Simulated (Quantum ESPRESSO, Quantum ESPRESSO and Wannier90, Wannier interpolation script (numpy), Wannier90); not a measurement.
## Ag: Hall response under strain

Aim: follow the Hall conductivities of Ag as the cell is strained.

Method: PBE, plane waves, spinors with spin–orbit coupling; Wannier interpolation, in Quantum ESPRESSO and Wannier90.

**1. The starting structure**

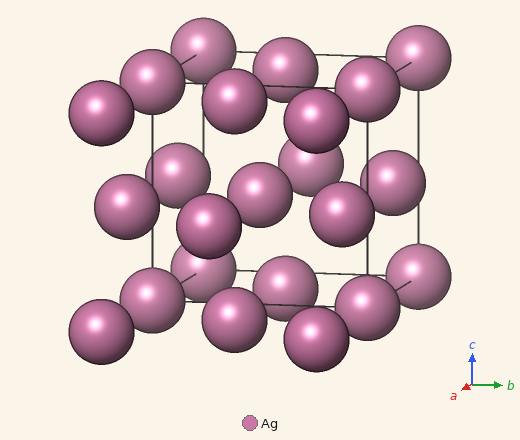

The cell as given, slightly off an axis (silver pink). 2×1×1 cells are drawn. This picture shows the conventional cell, with its axes. Some periodic images of atoms are drawn too.

The cell is taken from the Crystallography Open Database. 

**2. The state with spin–orbit coupling, Quantum ESPRESSO**

A spin Hall current needs spin–orbit coupling here, so the states are spinors from the start. The run fixes the density and the energy scale for the windows of the Wannier step.

scf.in reads:

```
&control
  calculation = 'scf', prefix = 'w', outdir = './tmp', pseudo_dir = './pseudo'
/
&system
  ibrav = 0, nat = 1, ntyp = 1
  ecutwfc = 70
  occupations = 'smearing', smearing = 'fd', degauss = 0.003675
  nbnd = 29
  noncolin = .true., lspinorb = .true.
/
&electrons
  conv_thr = 1e-09, mixing_beta = 0.4, mixing_mode = 'plain', electron_maxstep = 100
/
CELL_PARAMETERS angstrom
 0.00000000 2.04275000 2.04275000
 2.04275000 0.00000000 2.04275000
 2.04275000 2.04275000 0.00000000
ATOMIC_SPECIES
 Ag 1.0 Ag.upf
ATOMIC_POSITIONS crystal
 Ag 0.00000000 0.00000000 0.00000000
K_POINTS automatic
 9 9 9 0 0 0
```

Command:

```bash
$ OMP_NUM_THREADS=1 mpirun -n 4 pw.x -nk 4 -in scf.in > scf.out
```

What it wrote:

```text
[excerpt: banner, timings and solver notes left out]
Program PWSCF v.7.5 starts
     bravais-lattice index     =            0
     lattice parameter (alat)  =       5.4592  a.u.
     unit-cell volume          =     115.0462 (a.u.)^3
     number of atoms/cell      =            1
     number of atomic types    =            1
     number of electrons       =        19.00
     number of Kohn-Sham states=           29
[...]
Called by electrons:
     Called by c_bands:
     Called by *egterg:
     Called by h_psi:
                                        0.00s GPU  (     445 calls)
     General routines
     Parallel routines
=------------------------------------------------------------------------------=
   JOB DONE.
=------------------------------------------------------------------------------=
=------------------------------------------------------------------------------=
   JOB DONE.
=------------------------------------------------------------------------------=
[key lines of the parts left out:]
!    total energy              =    -310.00700184 Ry
the Fermi energy is    17.7581 ev
convergence has been achieved in  14 iterations
```

It took 15 s on 4 MPI ranks of Arm Neoverse V1, shared host; 58 s of CPU time.

Numbers from this step:

```
Fermi energy : 17.76 eV
```

The run, held to time reversal, converged; its Fermi energy lies at 17.76 eV on this program's zero.

**3. Non-self-consistent run**

This interface needs every point of a uniform mesh, without symmetry, and many empty states for the outer window.

nscf.in reads:

```
&control
  calculation = 'nscf', prefix = 'w', outdir = './tmp', pseudo_dir = './pseudo', verbosity = 'low'
/
&system
  ibrav = 0, nat = 1, ntyp = 1
  ecutwfc = 70
  occupations = 'smearing', smearing = 'fd', degauss = 0.003675
  nbnd = 46
  noncolin = .true., lspinorb = .true.
  nosym = .true., noinv = .true.
/
&electrons
  conv_thr = 1e-09, mixing_beta = 0.4, mixing_mode = 'plain', electron_maxstep = 100, diago_full_acc = .true.
/
CELL_PARAMETERS angstrom
 0.00000000 2.04275000 2.04275000
 2.04275000 0.00000000 2.04275000
 2.04275000 2.04275000 0.00000000
ATOMIC_SPECIES
 Ag 1.0 Ag.upf
ATOMIC_POSITIONS crystal
 Ag 0.00000000 0.00000000 0.00000000
K_POINTS crystal
216
 0.0000000000 0.0000000000 0.0000000000 0.00462963
 0.0000000000 0.0000000000 0.1666666667 0.00462963
 0.0000000000 0.0000000000 0.3333333333 0.00462963
 ... (the rest of the uniform mesh)
```

Command:

```bash
$ OMP_NUM_THREADS=1 mpirun -n 4 pw.x -nk 4 -in nscf.in > nscf.out
```

What it wrote:

```text
[excerpt: banner, timings and solver notes left out]
[banner, memory and clock lines left out]
     bravais-lattice index     =            0
     lattice parameter (alat)  =       5.4592  a.u.
     unit-cell volume          =     115.0462 (a.u.)^3
     number of atoms/cell      =            1
     number of atomic types    =            1
     number of electrons       =        19.00
     number of Kohn-Sham states=           46
     kinetic-energy cutoff     =      70.0000  Ry
     charge density cutoff     =     280.0000  Ry
[...]
Dense  grid:     9185 G-vectors     FFT dimensions: (  30,  30,  30)
     The potential is recalculated from file :
     ./tmp/w.save/charge-density
     Starting wfcs are   20 randomized atomic wfcs +   26 random wfcs
     Band Structure Calculation
     End of band structure calculation
     Number of k-points >= 100: set verbosity='high' to print the bands.
     the Fermi energy is    17.2958 ev
     (compare with:    17.7581 eV, computed in scf)
     XML data file, pseudopotentials, collected wavefunctions
                                        0.00s GPU  (    1525 calls)
                                        0.00s GPU  (    1525 calls)
```

It took 59 s on 4 MPI ranks.

**4. Overlaps, projections and spin matrices**

Overlaps between neighbouring points give spreads and the position operator; the spin matrices serve the spin current.

pw2wan.in reads:

```
&inputpp
  outdir = './tmp', prefix = 'w', seedname = 'w'
  write_mmn = .true., write_amn = .true., write_spn = .true., spn_formatted = .true.
/
```

Command:

```bash
$ OMP_NUM_THREADS=1 mpirun -n 4 pw2wannier90.x -in pw2wan.in > pw2wannier90.out
```

What it wrote:

```text
[excerpt: banner, timings and solver notes left out]
[banner, memory and clock lines left out]
     Reading nscf_save data
     ./tmp/w.save/
     IMPORTANT: XC functional enforced from input :
     Exchange-correlation= PBE
                           (   1   4   3   4   0   0   0)
     Any further DFT definition will be discarded
     Please, verify this is what you really want
     Reading collected, re-writing distributed wavefunctions
      Spin CASE ( non-collinear )
  Wannier mode is: standalone
  -----------------
  *** Reading nnkp
  -----------------
[...]
0.000000    0.000000    0.000000  1  1  1    1.000000
[... cut ...]
  *** Compute  A projections
  Number of local k points =      216
  AMN calculated
  ---------------
  *** Compute  M
  ---------------
  Number of local k points =      216
  MMN calculated
  ------------------
  *** Compute  Spin
  ------------------
  Number of local k points =      216
  SPIN calculated
  *** Orbital terms are not computed
  *** SHC terms are not computed
  ----------------
  *** Write bands
  ----------------
  *** Plot info is not printed
  *** Parity info is not printed
  ------------
  *** Stop pp
  ------------
     Internal routines:
     Internal routines:
```

Elapsed: 22 s, on 4 MPI ranks; 89 s of CPU time.

**5. Wannier90**

The subspace is chosen for smoothness across the zone with the frozen states kept; with no localisation steps the functions are the projections of the trial orbitals on that subspace.

w.win reads:

```
num_wann = 18
num_bands = 38
exclude_bands = 1-8
dis_win_max = 51.84
dis_froz_max = 20.76
dis_num_iter = 100
dis_conv_tol = 1e-7
dis_mix_ratio = 0.8
num_iter = 0
conv_tol = 1e-6
conv_window = 4
num_print_cycles = 50
guiding_centres = true
spinors = true
spn_formatted = true
write_u_matrices = true
begin projections
f=0.000000,0.000000,0.000000:s;p;d
end projections
begin unit_cell_cart
ang
 0.00000000 2.04275000 2.04275000
 2.04275000 0.00000000 2.04275000
 2.04275000 2.04275000 0.00000000
end unit_cell_cart
begin atoms_frac
Ag 0.00000000 0.00000000 0.00000000
end atoms_frac
mp_grid = 6 6 6
begin kpoints
 0.0000000000 0.0000000000 0.0000000000
 0.0000000000 0.0000000000 0.1666666667
 0.0000000000 0.0000000000 0.3333333333
 ... (the rest of the uniform mesh)
end kpoints
```

Command:

```bash
$ OMP_NUM_THREADS=1 mpirun -n 4 wannier90.x w > wannier90.out
```

What it wrote:

```text
[excerpt: banners, tables of k-points and intermediate centres left out]
                                    SYSTEM
                                    ------
                              Lattice Vectors (Ang)
                    a_1     0.000000   2.042750   2.042750
                    a_2     2.042750   0.000000   2.042750
                    a_3     2.042750   2.042750   0.000000
                   Unit Cell Volume:      17.04809  (Ang^3)
                        Reciprocal-Space Vectors (Ang^-1)
                    b_1    -1.537923   1.537923   1.537923
[...]
 All done: wannier90 exiting
```

This step gave:

```
gauge-invariant spread : 13.83 Å²
diagonal spread        : 2.14e-4 Å²
off-diagonal spread    : 10.52 Å²
total spread           : 24.35 Å²
```

Interpolated by postw90 (geninterp) along a path through the zone, the model misses the run's bands near the Fermi energy by 66 meV r.m.s. (130 meV at most).

**6. Sums over the zone**

The spin Berry curvature peaks sharply where spin–orbit coupling splits states near the Fermi energy, so the sum is repeated on finer meshes, and a temperature smooths the occupation step.

A script takes Wannier90's subspace and gauge as they are, with no iterations of its own, and reads the exact spin matrices. Pairs of states closer than 0.02 eV are damped in the spin and orbital sums (the key broadening serves the optics alone). Meshes are rounded to multiples of the Wannier mesh, and the results are averaged over the point group, which imposes its zeros and equalities. 

berry.in reads:

```
seed = w
model = wannier90
reduce_mesh = true
fermi_energy = 17.75808
temperature = 300
threads = 4
electrons = 11
meshes = 42 42 42  90 90 90  132 132 132
outer_window = 9.47 51.84
frozen_window = 9.47 20.76
broadening = 0.2
```

Command:

```bash
$ python berry.py berry.in
```

What it wrote:

```text
Wannier interpolation of Berry-phase quantities

 bands 38, functions 18, k-points 216 (6 6 6), neighbours 8
 states in the outer window: 24 to 36; frozen: 10 to 12
 subspace: Omega_I = 13.8342 A^2 [...]; least singular value of the projections 2.26e-01; [...]; share on the trial orbitals 0.9906
 total spread 24.3513 A^2
   n      centre (A)                     spread (A^2)
   1    0.0000    0.0000    0.0000     2.0559
   2    0.0000    0.0000    0.0000     2.0559
   3    0.0000    0.0000    0.0000     2.2709
   4    0.0000    0.0000    0.0000     2.2709
   5    0.0000    0.0000    0.0000     2.2710
   6    0.0000    0.0000    0.0000     2.2710
[...]
sums are averaged over 96 operations of the point group (48 with time reversal)
 Fermi level of the model for 11 electrons at 300 K: 17.4953 eV (-263 meV from the typed one)
 model ready after 4 s

 anomalous Hall conductivity at the Fermi level (S/cm)
   mesh            T = 0: yz          zx          xy    |  T: yz          zx          xy       seconds   points summed
   42   42   42          0.0         0.0         0.0  |         0.0         0.0         0.0      10.9     74088
   90   90   90          0.0         0.0         0.0  |         0.0         0.0         0.0       4.0     25920
  132  132  132          0.0         0.0         0.0  |         0.0         0.0         0.0      10.5     70848
 mesh 42 42 42: spin Hall z:xy x:yz y:zx      56.7      56.7      56.7; orbital    -555.4    -555.4    -555.4; Nernst   0.000   0.000   0.000
 mesh 90 90 90: spin Hall z:xy x:yz y:zx      56.7      56.7      56.7; orbital    -555.3    -555.3    -555.3; Nernst   0.000   0.000   0.000
 mesh 132 132 132: spin Hall z:xy x:yz y:zx      56.7      56.7      56.7; orbital    -555.5    -555.5    -555.5; Nernst   0.000   0.000   0.000
 largest part removed by the averaging on the shifted mesh 42 42 42 (noise of model and mesh): ahc 0, shc 0, ohc 1

 at the Fermi level, T = 300 K: states below 11.000, density of states 0.270 /eV a cell
[...]
plasma energies xx yy zz (eV):    9.014    9.014    9.014
[...]
spin Hall conductivity ((hbar/e) S/cm); rows current, columns field
   x         0.0        0.0        0.0
             0.0        0.0       56.7
             0.0      -56.7        0.0
   y         0.0        0.0      -56.7
             0.0        0.0        0.0
            56.7        0.0        0.0
   z         0.0       56.7        0.0
           -56.7        0.0        0.0
             0.0        0.0        0.0
 orbital (atom-centred) Hall conductivity ((hbar/e) S/cm); rows current, columns field
   x         0.0        0.0        0.0
             0.0        0.0     -555.5
             0.0      555.5        0.0
   y         0.0        0.0      555.5
             0.0        0.0        0.0
          -555.5        0.0        0.0
   z         0.0     -555.5        0.0
           555.5        0.0        0.0
             0.0        0.0        0.0
[...]
done after 29 s
```

It took 30 s on 4 threads; peak memory 0.26 GiB.

The model misses the run's bands near the Fermi energy by more than 50 meV r.m.s. or 400 meV, so its sums are not taken as properties.

Numbers from this step:

```yaml
least_singular_value_of_the_projections: 0.2256
miss_along_the_path_near_the_fermi_energy_r_m_s: 0.0663 eV
miss_along_the_path_near_the_fermi_energy_largest: 0.1304 eV
```

**7. SCF on spinors, Quantum ESPRESSO**

The cell is changed (volume strain -0.060, counted from the unstrained cell), and the chain is run anew.

The cell differs from the one that the last finished run ended in (a 2.889 → 2.830 Å, b 2.889 → 2.830 Å, c 2.889 → 2.830 Å).

Edit scf.in of step 2 so:

```diff
@@ -14,5 +14,5 @@
 CELL_PARAMETERS angstrom
- 0.00000000 2.04275000 2.04275000
- 2.04275000 0.00000000 2.04275000
- 2.04275000 2.04275000 0.00000000
+ 0.00000000 2.00104952 2.00104952
+ 2.00104952 0.00000000 2.00104952
+ 2.00104952 2.00104952 0.00000000
 ATOMIC_SPECIES
```

Command:

```bash
$ OMP_NUM_THREADS=1 mpirun -n 4 pw.x -nk 4 -in scf.in > scf.out
```

What it wrote:

```text
[excerpt: banner, timings and solver notes left out]
[banner, memory and clock lines left out]
     bravais-lattice index     =            0
     lattice parameter (alat)  =       5.3478  a.u.
     unit-cell volume          =     108.1434 (a.u.)^3
     number of atoms/cell      =            1
     number of atomic types    =            1
     number of electrons       =        19.00
     number of Kohn-Sham states=           29
[...]
The total energy is F=E-TS. E is the sum of the following terms:
     one-electron contribution =    -113.01737072 Ry
     hartree contribution      =      68.23943998 Ry
     xc contribution           =     -46.37477207 Ry
     ewald contribution        =    -218.85011457 Ry
     convergence has been achieved in  11 iterations
     XML data file, charge density, pseudopotentials, collected wavefunctions
                                        0.00s GPU  (     348 calls)
                                        0.00s GPU  (     348 calls)
[key lines of the parts left out:]
!    total energy              =    -310.00287668 Ry
the Fermi energy is    19.1696 ev
```

The job ended after 11 s (4 MPI ranks).

Read from the output:

```yaml
fermi_energy: 19.17 eV
```

The run, held to time reversal, converged; its Fermi energy lies at 19.17 eV on this program's zero.

(Part 1 of 2 ends here.)

[Logs and program files are shortened in this print: banners, set-up blocks, solver, clock and traceback lines can be left out without a mark of their own.]

[Logs are printed without paths, hosts, clocks, repeated set-up lines and the standing remarks that a program may print on its own settings, such as how far it seeks lower states.]

[Hosts, paths, dates, database ids (printed as entryN), source tags and the programs' standing remarks are cut or masked in the printed files.]

[Where a cell is said to come from a database of computed structures, the database is the Materials Project.]

[Lattice constants of own cells that a recipe calls measured were typed without a cited source.]
